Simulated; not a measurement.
**Single-point calculation of Si**

The run: single-point calculation of Si (Fd-3m, 2 atoms in the cell). Method and program: DFT PBE, scalar-relativistic, plane waves, PAW, no spin polarisation.

The structure derives from a Materials Project entry. Figures and captions count atoms from 1; the log counts them from 0 in places.

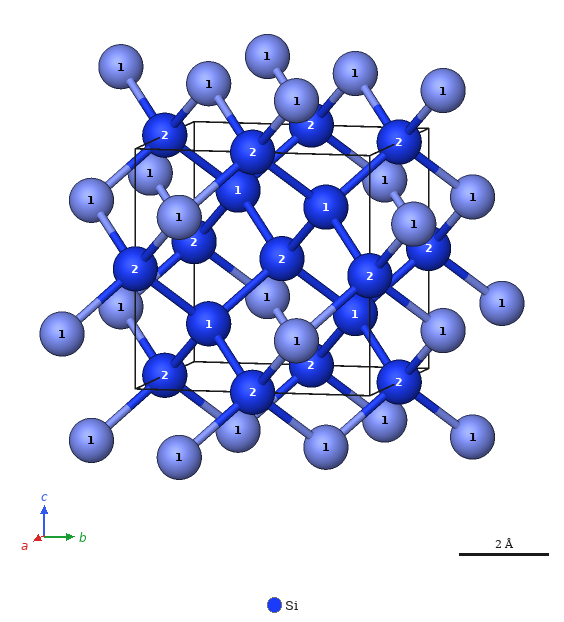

The structure as given in the input (ball-and-stick view of the cell 4 times as large as that of the calculation, set on its symmetry axes, seen slightly off an axis; neighbours outside the cell are drawn fainter; atoms are numbered from 1 in the order of the input). Near neighbours in the crystal (not all of them lie inside the picture): Si has 4 Si at 2.36 Å.

### Input file
```yaml
crystal:
  lattice:
    - [0.0, 2.72185119, 2.72185119]
    - [2.72185119, 0.0, 2.72185119]
    - [2.72185119, 2.72185119, 0.0]
  atoms:
    - { symbol: Si, position: [0.75, 0.75, 0.75] }
    - { symbol: Si, position: [0.5, 0.5, 0.5] }
basis:
  ecutwfc: 420
kpoints:
  mp_grid: { grid: [6, 6, 6] }
hamiltonian:
  xc: pbe
scf:
  occupations: { method: gaussian, width: 0.1 }
output:
  forces: true
  stress: true
  eigenvalues: true
```

Launched with:
```bash
dft run input.yaml --threads 8 --pin off --max-ram 20480MiB --backend cpu --events-out ev --progress --plain --runs-dir out
```

### Log
```
Engine: dft, x86_64-unknown-linux-gnu
Pseudopotentials: kind: paw
Pseudopotential: Si, paw, valence charge 4, recommended cutoff 420 eV (normal), Si.paw
Functional definition: PBE
  parameter kappa = 0.804
  parameter beta = 0.06672455060314922
  exchange = pbe_x(kappa = kappa, mu = beta*pi^2/3)
  correlation = pbe_c(beta = beta)
Crystal: 2 atoms, lattice volume = 40.330 Å³
Basis set: ecut = 420 eV, 749 PW (Γ), exchange–correlation on 54×54×54 points (8 copies of the dense FFT grid, shifted against one another)
Bands: 8, of which v1, the nominal top of the filled ones, is band 4 counted from 1 (3 counted from 0)
Symmetry: 48 space group operations
Space group: Fd-3m (ITA 227), of the structure as read, at distance tolerance 3.4e-5 Å
k-points: 16 of 216
Non-local potential: Si, projectors of the file, l = 0: 2, l = 1: 2, l = 2: 2
PAW form: soft (Blöchl's): semilocal exchange-correlation on the pseudo side does not see the compensation charge
PAW one-centre angular grid: Si, 110 points (default); XC on 64 Gauss nodes
Initial density: superposition of atomic densities (neutral atoms: chi_scale 0, normalization atom), corrected by the library's trained network
Initial wavefunctions: pseudopotential atomic-orbital guess
Functional: x = pbe(κ = 0.804, μ = 0.2195149727645171), c = pbe(β = 0.06672455060314922)
SCF iter   1: F=—  HF=-1271.593692 eV  |F-HF|=—  |Δ(HF+E_count)|=         —  Δρ=8.96e-4  dr2=1.62e-4  ethr=1.77e-3  ⟨swp⟩=5.5  Hψ=1098  notcnv=0
preconditioner: auto → none  [insulator: Δε(μ)=0.723 eV  Ē_g=9.446 eV  σ=0.100 eV  W_gap=1.00  n_scr=8 (ndim 8)  ℏωp=16.5 eV  f_vac=0.000  D(μ)=0.00/eV (n_scr^D=0)  ε∞_Penn≈4.1]
SCF iter   2: F=—  HF=-1271.594007 eV  |F-HF|=—  |Δ(HF+E_count)|=   3.15e-4  Δρ=3.99e-4  dr2=3.19e-5  ethr=2.03e-6  ⟨swp⟩=2.2  Hψ=320  notcnv=0
SCF iter   3: F=—  HF=-1271.594044 eV  |F-HF|=—  |Δ(HF+E_count)|=   3.78e-5  Δρ=7.63e-5  dr2=1.72e-6  ethr=3.98e-7  ⟨swp⟩=2.1  Hψ=189  notcnv=0
SCF iter   4: F=—  HF=-1271.594045 eV  |F-HF|=—  |Δ(HF+E_count)|=   3.59e-7  Δρ=3.28e-5  dr2=3.22e-7  ethr=2.15e-8  ⟨swp⟩=1.0  Hψ=128  notcnv=0
iter 5 did not close the SCF: its close was put off for the readings that it lacked (scf_convergence_deferred on its scf_iter line)
SCF iter   5: F=-1271.594045 eV  HF=-1271.594045 eV  |F-HF|=7.01e-10  |Δ(HF+E_count)|=   8.94e-8  Δρ=1.17e-6  dr2=3.10e-10  ethr=4.02e-9  ⟨swp⟩=2.4  Hψ=196  notcnv=0
SCF iter   6: F=-1271.594045 eV  HF=-1271.594045 eV  |F-HF|=1.82e-12  |Δ(HF+E_count)|=  9.30e-10  Δρ=7.81e-8  dr2=1.42e-12  ethr=3.88e-12  ⟨swp⟩=1.0  Hψ=384  notcnv=0
SCF 1 converged in 6 iterations: F = -1271.594045 eV  dr2 = 1.42e-12
  greatest PAW one-centre occupation: 0.632 electrons in one spin orbital (limit 2), on the Si atom at site 1 (counted from 0), in its partial waves of l = 0
```

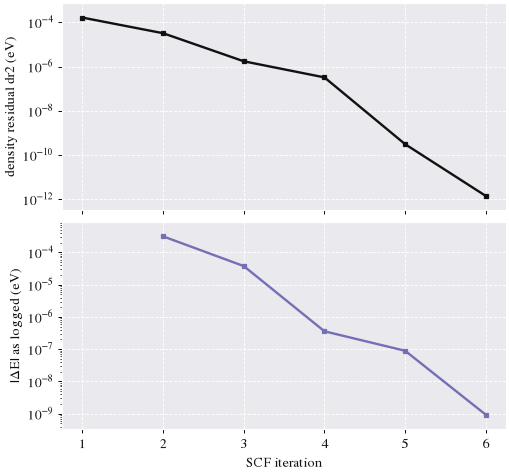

Convergence of the self-consistent field: density residual dr2 and size of the energy change against the SCF iteration. The residual falls at every step.

```
SCF converged after 6 iterations
Free energy (F): -1271.594045 eV
Harris-Foulkes:  -1271.594045 eV  (|F-HF|=1.82e-12)
Internal energy: -1271.594045 eV  (E = F + TS)
E sigma→0 (E₀):  -1271.594045 eV
Fermi energy:    6.515569 eV
--- Per-component energies (eV) ---
  E_band       = 8.967042
  E_kinetic    = 80.715014
  E_local      = -55.345529  (includes V_loc(G=0)·N_el)
  E_nonlocal   = 51.908520
  E_hartree    = 15.060539
  E_xc         = -110.337584
  E_vxc        = -93.440099  (∫ρ·V_xc dr)
  E_paw        = -1025.609057  (= ΣΔE_a)
  E_vpaw       = -4.991959  (= ΣTr[D̂ρ^β])
  E_aug_tail   = 0.000012  (compensation charges beyond the density's cutoff)
  E_ewald      = -227.985960
  E_smearing   = -0.000000  (= −TS)
  E_closure    = 0.000000  (closes the sum)
  Σ components = -1271.594045   (vs F -1271.594045, Δ=0.00e0)
--- Forces (eV/Å), atoms counted from 1 ---
  atom   1  Si    -0.00000000     0.00000000     0.00000000
  atom   2  Si    -0.00000000    -0.00000000     0.00000000
  max |Σ_I F_I| component: 6.48e-17 eV/Å
--- Stress (GPa, compression-positive) ---
        1.405458      -0.000000       0.000000
       -0.000000       1.405458       0.000000
       -0.000000       0.000000       1.405458
  P = ⅓ Tr σ = 1.4055 GPa (14.055 kbar)
--- Band table (eV; the first three rows and the last of 16) ---
  k-point 0: bands = ["-5.7515", "6.1624", "6.1624", "6.1624", "8.7170", "8.7170", "8.7170", "9.4446"]
  k-point 1: bands = ["-5.3924", "3.7862", "5.7145", "5.7145", "8.4864", "9.3608", "9.3608", "11.5520"]
  k-point 2: bands = ["-4.3836", "0.8487", "5.1669", "5.1669", "7.8969", "9.6623", "9.6623", "13.9963"]
  k-point 15: bands = ["-1.5149", "-1.5149", "2.5448", "2.5448", "8.9080", "8.9080", "12.8946", "12.8946"]
```

### Results in brief

```tsv
quantity	value
outcome	converged
space group (tolerance 0.01 Å)	Fd-3m (227)
electrons treated	8
free energy	−1271.5940 eV
Fermi energy	6.516 eV
gap on the k-point mesh	0.72 eV
pressure	1.41 GPa
largest force (length of the vector)	under 0.001 eV/Å
hardware	8 threads of Intel Xeon (Granite Rapids), 32 GiB of memory available, shared host
peak memory	0.33 GiB
```

Timing: the PBE single point behind this (2 atoms in its input) needed 0.17 s on 8 threads of Intel Xeon 6975P-C (Granite Rapids). The machine was shared, and the program was a development build.
